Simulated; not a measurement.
# LaSi2Ru3: elastic constants, part 4 of 4

The task, for LaSi2Ru3: find the equilibrium cell, tighten the relaxation for response calculations and compute the elastic constants.

DFT PBE, scalar-relativistic, plane waves, PAW. The steps go on from the part before.

## 5. Strained cells: the elastic tensor

Input file input.yaml:

```yaml
crystal:
  lattice:
    - [5.6952377737, 0.0, 0.0]
    - [-2.8476188868, 4.9322205926, 0.0]
    - [0.0, 0.0, 3.6089768462]
  atoms:
    - { symbol: La, position: [0.0, 0.0, 0.0] }
    - { symbol: Si, position: [0.3333333333, 0.6666666667, 0.0] }
    - { symbol: Si, position: [0.6666666667, 0.3333333333, 0.0] }
    - { symbol: Ru, position: [0.0, 0.5, 0.5] }
    - { symbol: Ru, position: [0.5, 0.5, 0.5] }
    - { symbol: Ru, position: [0.5, 0.0, 0.5] }
basis:
  ecutwfc: 420
kpoints:
  mp_grid: { grid: [9, 9, 10] }
hamiltonian:
  xc: pbe
scf:
  occupations: { method: fermi_dirac, width: 0.15 }
output:
  forces: true
  stress: true
  eigenvalues: true
elastic:
  mode: relaxed_ion
  amplitude: 0.005
  stencil: two_point
```

Launch:

```bash
dft run input.yaml --threads 2 --pin off --max-ram 5120MiB --backend cpu --events-out ev --progress --plain --runs-dir out
```

What it wrote:

```text
Warning: RAYON_NUM_THREADS=2 ignored (pool sized by the plan → 2); use --threads N
band count auto-derived: 46 (N_el = 67.0; filled up to band 34; 41 by the electrons, moments and atoms)
Engine: dft, x86_64-unknown-linux-gnu
Pseudopotentials: kind: paw
Pseudopotential: La, paw, valence charge 11, recommended cutoff 420 eV (normal), La.paw
Pseudopotential: Si, paw, valence charge 4, recommended cutoff 420 eV (normal), Si.paw
Pseudopotential: Ru, paw, valence charge 16, recommended cutoff 420 eV (normal), Ru.paw
Functional definition: PBE
  parameter kappa = 0.804
  parameter beta = 0.06672455060314922
  exchange = pbe_x(kappa = kappa, mu = beta*pi^2/3)
  correlation = pbe_c(beta = beta)
Crystal: 6 atoms, lattice volume = 101.377 Å³
Basis set: ecut = 420 eV, 1981 PW (Γ), exchange–correlation on 80×80×50 points (8 copies of the dense FFT grid, shifted against one another)
Bands: 46, of which v1, the nominal top of the filled ones, is band 34 counted from 1 (33 counted from 0)
Symmetry: 24 space group operations
Space group: P6/mmm (ITA 191), of the structure as read, at distance tolerance 4.7e-5 Å
k-points: 72 of 810
Non-local potential: La, projectors of the file, l = 0: 3, l = 1: 2, l = 2: 2, l = 3: 3
Non-local potential: Si, projectors of the file, l = 0: 2, l = 1: 2, l = 2: 2
Non-local potential: Ru, projectors of the file, l = 0: 3, l = 1: 2, l = 2: 2, l = 3: 1
PAW form: soft (Blöchl's): semilocal exchange-correlation on the pseudo side does not see the compensation charge
PAW one-centre angular grid: La, 590 points (default); XC on 64 Gauss nodes
PAW one-centre angular grid: Si, 110 points (default); XC on 64 Gauss nodes
PAW one-centre angular grid: Ru, 590 points (default); XC on 64 Gauss nodes
Initial density: superposition of atomic densities (neutral atoms: chi_scale 0, normalization atom), corrected by the library's trained network
Initial wavefunctions: pseudopotential atomic-orbital guess
Functional: x = pbe(κ = 0.804, μ = 0.2195149727645171), c = pbe(β = 0.06672455060314922)
SCF iter   1: F=—  HF=-25161.764585 eV  |F-HF|=—  |Δ(HF+E_count)|=         —  Δρ=5.51e-3  dr2=1.81e-2  ethr=1.77e-3  ⟨swp⟩=5.4  Hψ=11881  notcnv=0
preconditioner: auto → Kerker (q_TF=auto, 2.546 Å⁻¹)  [metal: Δε(μ)=0.007 eV  Ē_g=7.315 eV  σ=0.150 eV  W_gap=0.01  n_scr=26 (ndim 8)  ℏωp=23.6 eV  f_vac=0.000  D(μ)=5.15/eV (n_scr^D=44)]
SCF iter   2: F=—  HF=-25161.761714 eV  |F-HF|=—  |Δ(HF+E_count)|=   2.87e-3  Δρ=2.44e-3  dr2=5.13e-3  ethr=2.70e-5  ⟨swp⟩=2.0  Hψ=5271  notcnv=0
SCF iter   3: F=—  HF=-25161.760612 eV  |F-HF|=—  |Δ(HF+E_count)|=   1.10e-3  Δρ=5.71e-4  dr2=3.29e-4  ethr=7.65e-6  ⟨swp⟩=2.5  Hψ=5320  notcnv=0
SCF iter   4: F=—  HF=-25161.760548 eV  |F-HF|=—  |Δ(HF+E_count)|=   6.39e-5  Δρ=1.62e-4  dr2=2.21e-5  ethr=4.91e-7  ⟨swp⟩=2.2  Hψ=4504  notcnv=0
SCF iter   5: F=—  HF=-25161.760529 eV  |F-HF|=—  |Δ(HF+E_count)|=   1.86e-5  Δρ=4.06e-5  dr2=1.14e-6  ethr=3.30e-8  ⟨swp⟩=2.5  Hψ=5019  notcnv=0
SCF iter   6: F=—  HF=-25161.760528 eV  |F-HF|=—  |Δ(HF+E_count)|=   1.09e-6  Δρ=7.31e-6  dr2=3.82e-8  ethr=1.70e-9  ⟨swp⟩=2.0  Hψ=5125  notcnv=0
SCF iter   7: F=—  HF=-25161.760528 eV  |F-HF|=—  |Δ(HF+E_count)|=   2.33e-9  Δρ=1.71e-6  dr2=4.40e-9  ethr=5.70e-11  ⟨swp⟩=2.1  Hψ=5368  notcnv=0
SCF iter   8: F=—  HF=-25161.760528 eV  |F-HF|=—  |Δ(HF+E_count)|=  3.86e-10  Δρ=3.88e-7  dr2=1.75e-10  ethr=6.57e-12  ⟨swp⟩=2.1  Hψ=4397  notcnv=0
SCF iter   9: F=—  HF=-25161.760528 eV  |F-HF|=—  |Δ(HF+E_count)|=  1.46e-11  Δρ=8.30e-8  dr2=9.52e-12  ethr=2.62e-13 (applied; sched 1.00e-12)  ⟨swp⟩=2.4  Hψ=4982  notcnv=0
SCF iter  10: F=—  HF=-25161.760528 eV  |F-HF|=—  |Δ(HF+E_count)|=  3.64e-12  Δρ=2.31e-8  dr2=7.63e-13  ethr=1.42e-14 (applied; sched 1.00e-12)  ⟨swp⟩=2.0  Hψ=4931  notcnv=0
SCF iter  11: F=-25161.760528 eV  HF=-25161.760528 eV  |F-HF|=7.28e-12  |Δ(HF+E_count)|=  1.09e-11  Δρ=4.97e-9  dr2=2.20e-14  ethr=1.00e-12  ⟨swp⟩=4.0  Hψ=10776  notcnv=0
SCF 1 converged in 11 iterations: F = -25161.760528 eV  dr2 = 2.20e-14
Crystal: 6 atoms, lattice volume = 100.870 Å³
Symmetry: 8 space group operations
k-points: 150 of 810
Initial density: handed on by an earlier stage of this run
Initial wavefunctions: pseudopotential atomic-orbital guess (no wavefunctions were taken with the density)
iter 1 solved again at ethr=4.07e-4 eV; its pass at ethr=3.10e-3 eV (dr2=2.73e-1 eV) is discarded
SCF iter   1: F=—  HF=-25161.815021 eV  |F-HF|=—  |Δ(HF+E_count)|=         —  Δρ=1.59e-2  dr2=2.79e-1  ethr=4.07e-4  ⟨swp⟩=1.0  Hψ=32214  notcnv=0
preconditioner: auto → Kerker (q_TF=auto, 2.548 Å⁻¹)  [metal: Δε(μ)=0.003 eV  Ē_g=7.375 eV  σ=0.150 eV  W_gap=0.01  n_scr=28 (ndim 8)  ℏωp=23.7 eV  f_vac=0.000  D(μ)=5.20/eV (n_scr^D=44)]
SCF iter   2: F=—  HF=-25161.764840 eV  |F-HF|=—  |Δ(HF+E_count)|=   5.02e-2  Δρ=5.40e-3  dr2=3.15e-2  ethr=4.07e-4  ⟨swp⟩=2.2  Hψ=9064  notcnv=0
SCF iter   3: F=—  HF=-25161.758503 eV  |F-HF|=—  |Δ(HF+E_count)|=   6.34e-3  Δρ=1.04e-3  dr2=1.25e-3  ethr=4.70e-5  ⟨swp⟩=2.1  Hψ=9459  notcnv=0
SCF iter   4: F=—  HF=-25161.758514 eV  |F-HF|=—  |Δ(HF+E_count)|=   1.12e-5  Δρ=1.61e-4  dr2=3.12e-5  ethr=1.86e-6  ⟨swp⟩=2.4  Hψ=10893  notcnv=0
SCF iter   5: F=—  HF=-25161.758494 eV  |F-HF|=—  |Δ(HF+E_count)|=   2.02e-5  Δρ=4.64e-5  dr2=2.45e-6  ethr=4.65e-8  ⟨swp⟩=2.2  Hψ=11309  notcnv=0
SCF iter   6: F=—  HF=-25161.758493 eV  |F-HF|=—  |Δ(HF+E_count)|=   6.90e-7  Δρ=7.04e-6  dr2=6.79e-8  ethr=3.65e-9  ⟨swp⟩=2.5  Hψ=10795  notcnv=0
SCF iter   7: F=—  HF=-25161.758493 eV  |F-HF|=—  |Δ(HF+E_count)|=   1.80e-9  Δρ=1.92e-6  dr2=5.44e-9  ethr=1.01e-10  ⟨swp⟩=2.4  Hψ=11160  notcnv=0
SCF iter   8: F=—  HF=-25161.758493 eV  |F-HF|=—  |Δ(HF+E_count)|=  5.86e-10  Δρ=4.40e-7  dr2=3.37e-10  ethr=8.11e-12  ⟨swp⟩=2.6  Hψ=10538  notcnv=0
SCF iter   9: F=—  HF=-25161.758493 eV  |F-HF|=—  |Δ(HF+E_count)|=  4.73e-11  Δρ=9.56e-8  dr2=1.64e-11  ethr=5.03e-13 (applied; sched 1.00e-12)  ⟨swp⟩=2.4  Hψ=9901  notcnv=0
SCF iter  10: F=—  HF=-25161.758493 eV  |F-HF|=—  |Δ(HF+E_count)|=  7.28e-12  Δρ=2.88e-8  dr2=1.46e-12  ethr=2.44e-14 (applied; sched 1.00e-12)  ⟨swp⟩=2.1  Hψ=11064  notcnv=0
SCF iter  11: F=—  HF=-25161.758493 eV  |F-HF|=—  |Δ(HF+E_count)|=  3.64e-12  Δρ=1.00e-8  dr2=1.45e-13  ethr=2.18e-15 (applied; sched 1.00e-12)  ⟨swp⟩=2.0  Hψ=10516  notcnv=0
SCF iter  12: F=-25161.758493 eV  HF=-25161.758493 eV  |F-HF|=3.64e-12  |Δ(HF+E_count)|=  3.64e-12  Δρ=2.63e-9  dr2=9.86e-15  ethr=1.00e-12  ⟨swp⟩=3.4  Hψ=18055  notcnv=0
SCF 2 converged in 12 iterations: F = -25161.758493 eV  dr2 = 9.86e-15
relax step   1: F+E_penalty+E_count = -25161.75849342 eV  Δ(F+E_penalty+E_count) = +0.000e0 eV  max|allowed force component| = 2.934e-3 eV/Å  Δτ_max = 0.0000 Å  (12 SCF iters, accepted)
[... from here on, the SCF cycles and remarks between the steps are left out ...]
relax step   2: F+E_penalty+E_count = -25161.75849422 eV  Δ(F+E_penalty+E_count) = -8.016e-7 eV  max|allowed force component| = 1.127e-3 eV/Å  Δτ_max = 0.0002 Å  (7 SCF iters, accepted)
relax step   3: F+E_penalty+E_count = -25161.75849436 eV  Δ(F+E_penalty+E_count) = -1.388e-7 eV  max|allowed force component| = 6.606e-8 eV/Å  Δτ_max = 0.0001 Å  (11 SCF iters, accepted)
relax step   1: F+E_penalty+E_count = -25161.75852433 eV  Δ(F+E_penalty+E_count) = +0.000e0 eV  max|allowed force component| = 2.678e-3 eV/Å  Δτ_max = 0.0000 Å  (12 SCF iters, accepted)
relax step   2: F+E_penalty+E_count = -25161.75852512 eV  Δ(F+E_penalty+E_count) = -7.830e-7 eV  max|allowed force component| = 3.209e-7 eV/Å  Δτ_max = 0.0003 Å  (7 SCF iters, accepted)
relax step   1: F+E_penalty+E_count = -25161.75978276 eV  Δ(F+E_penalty+E_count) = +0.000e0 eV  max|allowed force component| = 5.829e-4 eV/Å  Δτ_max = 0.0000 Å  (11 SCF iters, accepted)
relax step   2: F+E_penalty+E_count = -25161.75978279 eV  Δ(F+E_penalty+E_count) = -3.179e-8 eV  max|allowed force component| = 2.209e-4 eV/Å  Δτ_max = 0.0000 Å  (11 SCF iters, accepted)
relax step   3: F+E_penalty+E_count = -25161.75978280 eV  Δ(F+E_penalty+E_count) = -5.333e-9 eV  max|allowed force component| = 8.556e-7 eV/Å  Δτ_max = 0.0000 Å  (10 SCF iters, accepted)
relax step   1: F+E_penalty+E_count = -25161.75978276 eV  Δ(F+E_penalty+E_count) = +0.000e0 eV  max|allowed force component| = 5.829e-4 eV/Å  Δτ_max = 0.0000 Å  (11 SCF iters, accepted)
relax step   2: F+E_penalty+E_count = -25161.75978279 eV  Δ(F+E_penalty+E_count) = -3.178e-8 eV  max|allowed force component| = 2.209e-4 eV/Å  Δτ_max = 0.0000 Å  (11 SCF iters, accepted)
relax step   3: F+E_penalty+E_count = -25161.75978280 eV  Δ(F+E_penalty+E_count) = -5.341e-9 eV  max|allowed force component| = 8.556e-7 eV/Å  Δτ_max = 0.0000 Å  (10 SCF iters, accepted)
iter 1 solved again at ethr=1.00e-12 eV; its pass at ethr=3.10e-3 eV (dr2=4.93e-10 eV) is discarded
SCF iter   1: F=—  HF=-25161.759798 eV  |F-HF|=—  |Δ(HF+E_count)|=         —  Δρ=1.30e-6  dr2=6.43e-10  ethr=1.00e-12  ⟨swp⟩=2.0  Hψ=44739  notcnv=0
SCF iter   2: F=—  HF=-25161.759783 eV  |F-HF|=—  |Δ(HF+E_count)|=   1.55e-5  Δρ=5.51e-7  dr2=1.06e-10  ethr=9.60e-13 (applied; sched 1.00e-12)  ⟨swp⟩=3.0  Hψ=23365  notcnv=0
SCF iter   3: F=—  HF=-25161.759783 eV  |F-HF|=—  |Δ(HF+E_count)|=  2.55e-11  Δρ=3.82e-7  dr2=5.15e-11  ethr=1.59e-13 (applied; sched 1.00e-12)  ⟨swp⟩=1.0  Hψ=10580  notcnv=0
SCF iter   4: F=—  HF=-25161.759783 eV  |F-HF|=—  |Δ(HF+E_count)|=  1.82e-11  Δρ=2.19e-7  dr2=1.83e-11  ethr=7.68e-14 (applied; sched 1.00e-12)  ⟨swp⟩=1.0  Hψ=10580  notcnv=0
SCF iter   5: F=—  HF=-25161.759783 eV  |F-HF|=—  |Δ(HF+E_count)|=  3.64e-12  Δρ=1.86e-7  dr2=1.32e-11  ethr=2.73e-14 (applied; sched 1.00e-12)  ⟨swp⟩=1.0  Hψ=10580  notcnv=0
SCF iter   6: F=—  HF=-25161.759783 eV  |F-HF|=—  |Δ(HF+E_count)|=  3.64e-12  Δρ=1.65e-7  dr2=1.04e-11  ethr=1.97e-14 (applied; sched 1.00e-12)  ⟨swp⟩=1.0  Hψ=10580  notcnv=0
SCF iter   7: F=—  HF=-25161.759783 eV  |F-HF|=—  |Δ(HF+E_count)|=  7.28e-12  Δρ=8.40e-8  dr2=2.62e-12  ethr=1.55e-14 (applied; sched 1.00e-12)  ⟨swp⟩=1.0  Hψ=10580  notcnv=0
SCF iter   8: F=—  HF=-25161.759783 eV  |F-HF|=—  |Δ(HF+E_count)|=  3.64e-12  Δρ=6.36e-8  dr2=1.54e-12  ethr=3.91e-15 (applied; sched 1.00e-12)  ⟨swp⟩=1.0  Hψ=10581  notcnv=0
SCF iter   9: F=—  HF=-25161.759783 eV  |F-HF|=—  |Δ(HF+E_count)|=  3.64e-12  Δρ=4.62e-8  dr2=8.07e-13  ethr=2.30e-15 (applied; sched 1.00e-12)  ⟨swp⟩=1.0  Hψ=10580  notcnv=0
iter 10 did not close the SCF: its close was put off for the readings that it lacked (scf_convergence_deferred on its scf_iter line)
SCF iter  10: F=-25161.759783 eV  HF=-25161.759783 eV  |F-HF|=0.00e0  |Δ(HF+E_count)|=  7.28e-12  Δρ=1.69e-9  dr2=1.23e-15  ethr=1.20e-15 (applied; sched 1.00e-12)  ⟨swp⟩=2.0  Hψ=13067  notcnv=0
iter 11 did not close the SCF: its close was put off for the readings that it lacked (scf_convergence_deferred on its scf_iter line)
SCF iter  11: F=-25161.759783 eV  HF=-25161.759783 eV  |F-HF|=1.46e-11  |Δ(HF+E_count)|=  1.46e-11  Δρ=1.38e-9  dr2=8.16e-16  ethr=1.49e-16 (applied; sched 1.00e-12)  ⟨swp⟩=1.5  Hψ=10830  notcnv=0
iter 12 did not close the SCF: its close was put off for the readings that it lacked (scf_convergence_deferred on its scf_iter line)
SCF iter  12: F=-25161.759783 eV  HF=-25161.759783 eV  |F-HF|=0.00e0  |Δ(HF+E_count)|=  1.46e-11  Δρ=5.08e-10  dr2=7.22e-17  ethr=1.49e-16 (applied; sched 1.00e-12)  ⟨swp⟩=1.0  Hψ=10580  notcnv=0
iter 13 did not close the SCF: its close was put off for the readings that it lacked (scf_convergence_deferred on its scf_iter line)
SCF iter  13: F=-25161.759783 eV  HF=-25161.759783 eV  |F-HF|=3.64e-12  |Δ(HF+E_count)|=    0.00e0  Δρ=1.97e-10  dr2=1.92e-17  ethr=1.49e-16 (applied; sched 1.00e-12)  ⟨swp⟩=1.0  Hψ=10580  notcnv=0
SCF iter  14: F=-25161.759783 eV  HF=-25161.759783 eV  |F-HF|=0.00e0  |Δ(HF+E_count)|=  3.64e-12  Δρ=1.26e-10  dr2=3.16e-18  ethr=1.00e-12  ⟨swp⟩=2.0  Hψ=24015  notcnv=0
SCF 18 converged in 14 iterations: F = -25161.759783 eV  dr2 = 3.16e-18
SCF converged after 11 iterations
Free energy (F): -25161.760528 eV
Harris-Foulkes:  -25161.760528 eV  (|F-HF|=7.28e-12)
Internal energy: -25161.380743 eV  (E = F + TS)
E sigma→0 (E₀):  -25161.570636 eV
Entropy (-TS):   -0.379785 eV (-63.298 meV/atom)
Fermi energy:    15.922371 eV
--- Per-component energies (eV) ---
  E_band       = -388.114045
  E_kinetic    = 1827.985191
  E_local      = -5962.431229  (includes V_loc(G=0)·N_el)
  E_nonlocal   = 1180.115636
  E_hartree    = 2133.881647
  E_xc         = -825.310452
  E_vxc        = -963.939724  (∫ρ·V_xc dr)
  E_paw        = -16826.885469  (= ΣΔE_a)
  E_vpaw       = -737.606734  (= ΣTr[D̂ρ^β])
  E_aug_tail   = -0.000477  (compensation charges beyond the density's cutoff)
  E_ewald      = -6688.735589
  E_smearing   = -0.379785  (= −TS)
  E_closure    = 0.000000  (closes the sum)
  Σ components = -25161.760528   (vs F -25161.760528, Δ=0.00e0)
--- Forces (eV/Å), atoms counted from 1 ---
  atom   1  La     0.00000000    -0.00000000    -0.00000000
  atom   2  Si     0.00000000    -0.00000000     0.00000000
  atom   3  Si    -0.00000000     0.00000000    -0.00000000
  atom   4  Ru     0.00000000     0.00000000    -0.00000000
  atom   5  Ru     0.00000000     0.00000000     0.00000000
  atom   6  Ru    -0.00000000     0.00000000     0.00000000
  max |Σ_I F_I| component: 2.78e-17 eV/Å
--- Stress (GPa, compression-positive) ---
        0.000288      -0.000000      -0.000000
       -0.000000       0.000288      -0.000000
       -0.000000      -0.000000      -0.000989
  P = ⅓ Tr σ = -0.0001 GPa (-0.001 kbar)
--- Band table (eV; the first three rows and the last of 72) ---
  k-point 0: bands = ["-56.1462", "-56.1020", "-56.1020", "-26.6526", "-26.2961", "-26.2961", "-26.2258", "-26.1711", "-26.1711", "-25.9178", "-25.9178", "-25.7965", "-15.9881", "0.1962", "0.1962", "0.7154", "5.5241", "9.4214", "10.4150", "10.4150", "10.8358", "11.3277", "12.6281", "12.9477", "12.9477", "13.5855", "13.5855", "15.4459", "15.4459", "15.5796", "15.5796", "15.9523", "15.9523", "15.9822", "16.3975", "17.6603", "17.7787", "18.3743", "18.3743", "18.7025", "18.7025", "18.7391", "18.7987", "18.7987", "18.8778", "19.0456"]
[... 3 lines left out ...]
--- Elastic constants: 3 strain directions × 2 members + reference (group order 24) ---
  dense FFT box of the reference and of every strained cell: 40×40×25
  strains applied: 11, 33, 23; error gains: componentwise 1.00 (the most a stress slope's error grows in a printed constant), spectral 1.41 (1 for all six strains in a standard setting)
  C = ∂σ_k/∂η_j (tension-positive GPa; Voigt order 11 22 33 23 13 12):
       255.174     97.315    146.302      0.000      0.000      0.000
        97.315    255.174    146.302      0.000      0.000     -0.000
       146.288    146.288    246.072      0.000      0.000     -0.000
        -0.000      0.000      0.000     94.428     -0.000      0.000
         0.000     -0.000     -0.000     -0.000     94.428     -0.000
        -0.000      0.000      0.000      0.000      0.000     78.930
  reference stress σ⁰ (GPa):     -0.000     -0.000      0.001      0.000      0.000      0.000
  C* (energy form; C + prestress term) asymmetry max|C*_kj − C*_jk| = 1.219e-2 GPa — a small one proves nothing (zero by symmetry where the batch's group is 432, −43m or m−3m); a large one is finite-difference/SCF noise where every solve meets its electron count
  moduli (Voigt/Reuss/Hill, GPa): K = 170.69/169.33/170.01   G = 77.99/71.60/74.80   E = 195.69   ν = 0.308
  mechanically stable: yes (min eigenvalue of sym C = 78.93 GPa)
  the stresses are not corrected for the forces that the relaxations left standing (`elastic.f_tol`)
  strain η (Voigt 11):  stress-route row diagonal C_11 = 255.17 GPa, energy-path curvature d²(F+E_count+ΔE)/dδ²/Ω₀ = 255.17 GPa
         δ    σ_11 (GPa)             F (eV)   n_scf  n_hpsi   n_pw
    -5.000e-3      -1.2939      -25161.7584944      14  141210   2012   relax 3 steps, max|allowed force component| 6.61e-8 eV/Å
     5.000e-3       1.2578      -25161.7585251      14  141692   2040   relax 2 steps, max|allowed force component| 3.21e-7 eV/Å
  strain η (Voigt 33):  stress-route row diagonal C_33 = 246.07 GPa, energy-path curvature d²(F+E_count+ΔE)/dδ²/Ω₀ = 246.10 GPa
         δ    σ_33 (GPa)             F (eV)   n_scf  n_hpsi   n_pw
    -5.000e-3      -1.2387      -25161.7585819      10   62635   2022   relax 0 steps, max|allowed force component| 7.86e-17 eV/Å
     5.000e-3       1.2220      -25161.7585855       8   52890   2040   relax 0 steps, max|allowed force component| 7.25e-17 eV/Å
  strain η (Voigt 23):  stress-route row diagonal C_44 = 94.43 GPa, energy-path curvature d²(F+E_count+ΔE)/dδ²/Ω₀ = 94.44 GPa
         δ    σ_23 (GPa)             F (eV)   n_scf  n_hpsi   n_pw
    -5.000e-3      -0.4721      -25161.7597828      14  216300   2036   relax 3 steps, max|allowed force component| 8.56e-7 eV/Å
     5.000e-3       0.4721      -25161.7597828      14  216245   2036   relax 3 steps, max|allowed force component| 8.56e-7 eV/Å
```

Run time: 14 min. Hardware: 2 threads of AMD EPYC (Zen 3), shared host; peak memory 1.1 GiB.

Derived from the tensor and the density, 8.162 g/cm³, with v_l = √((B+4G/3)/ρ), v_t = √(G/ρ), v_m = [(2/v_t³+1/v_l³)/3]^(−1/3) and Θ = (ħ/k_B)·v_m·(6π²n/V)^(1/3):

| quantity | value |
| --- | --- |
| bulk modulus B | 170.0 GPa |
| shear modulus G | 74.8 GPa |
| B/G | 2.27 |
| universal anisotropy index | 0.45 |
| sound speeds v_l, v_t | 5749, 3027 m/s |
| Debye temperature Θ | 393 K |

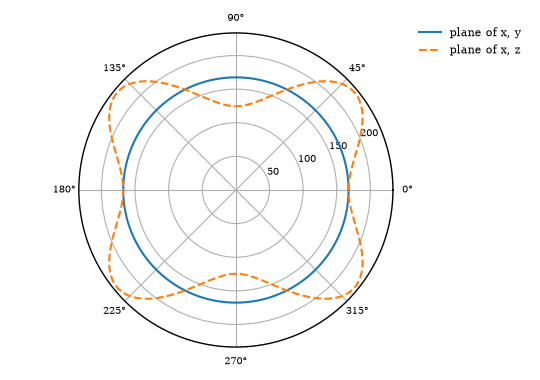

Young's modulus (GPa, as the radius) by direction in planes through the Cartesian axes; the angle runs from the first direction named to the second, and planes that repeat another are left out.

## 6. Summary of results

The summary covers parts 1 to 4. Changes of volume or cell count from the first structure of part 1.

| quantity | value |
| --- | --- |
| relaxed cell | a = 5.695 Å, b = 5.695 Å, c = 3.609 Å, α = 90.00°, β = 90.00°, γ = 120.00° |
| space group (0.01 Å) | P6/mmm (No. 191) |
| volume | 16.90 Å³/atom |
| C11, C12, C44 (relaxed-ion) | 255, 97, 94 GPa |
| C33, C13, C66 (relaxed-ion) | 246, 146, 79 GPa |
| B, G, E (Hill) (relaxed-ion) | 170, 75, 196 GPa |
| Poisson ratio (relaxed-ion) | 0.31 |
| Debye temperature | 393 K |

What this shows: Relaxation left the volume within 0.5 % of the start. The shape changed too: the edges of the input's cell moved by -1.8, -1.8, +3.3 %. The tensor is positive definite (least eigenvalue 79 GPa), so the crystal resists every homogeneous strain. By Pugh's rule of thumb B/G = 2.27 (over 1.75) points to a ductile solid; Young's modulus ranges from about 125 to 229 GPa with direction. The runs treat La without spin-orbit coupling.
